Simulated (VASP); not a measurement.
# The band structure of SrIr₂

SrIr₂ (space group Fd3̄m, No. 227), with a = 7.600 Å. These bands were calculated in VASP with the LDA functional (5 × 5 × 5 k-points). Zero is the Fermi level.

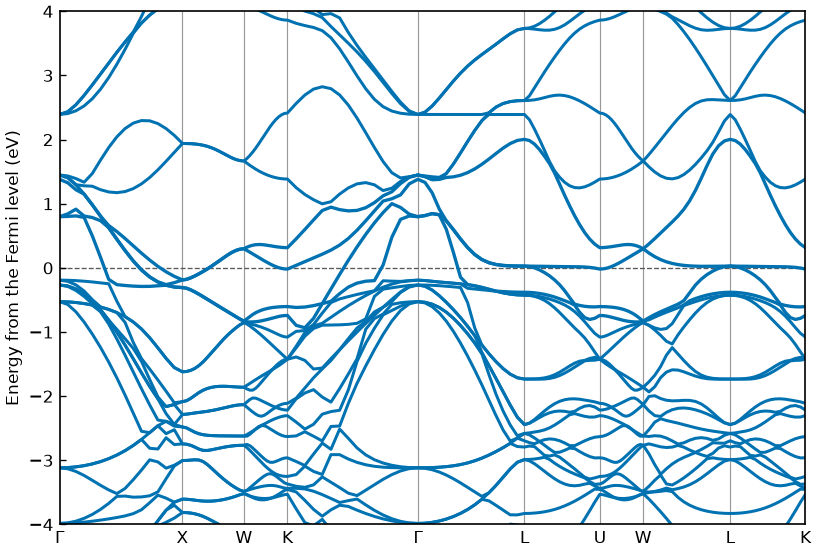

Four bands cross the Fermi level on these lines, so there is no gap. The lowest of them runs from −0.93 eV between K and Γ (about 13 % of the way from K) to 0.85 eV between Γ and L (about 13 % of the way from Γ). Another, higher up, runs from −0.83 eV at W to 1.00 eV between Γ and K (about 20 % of the way from Γ). No spin–orbit coupling is included, which for Ir changes the bands noticeably.

The run (VASP, SCF and bands, LDA, SrIr2, 6 atoms, k-mesh 5×5×5, cutoff 400 eV) took 1.9 min on 4 MPI ranks of AMD EPYC 7R43 (Zen 3), shared host.
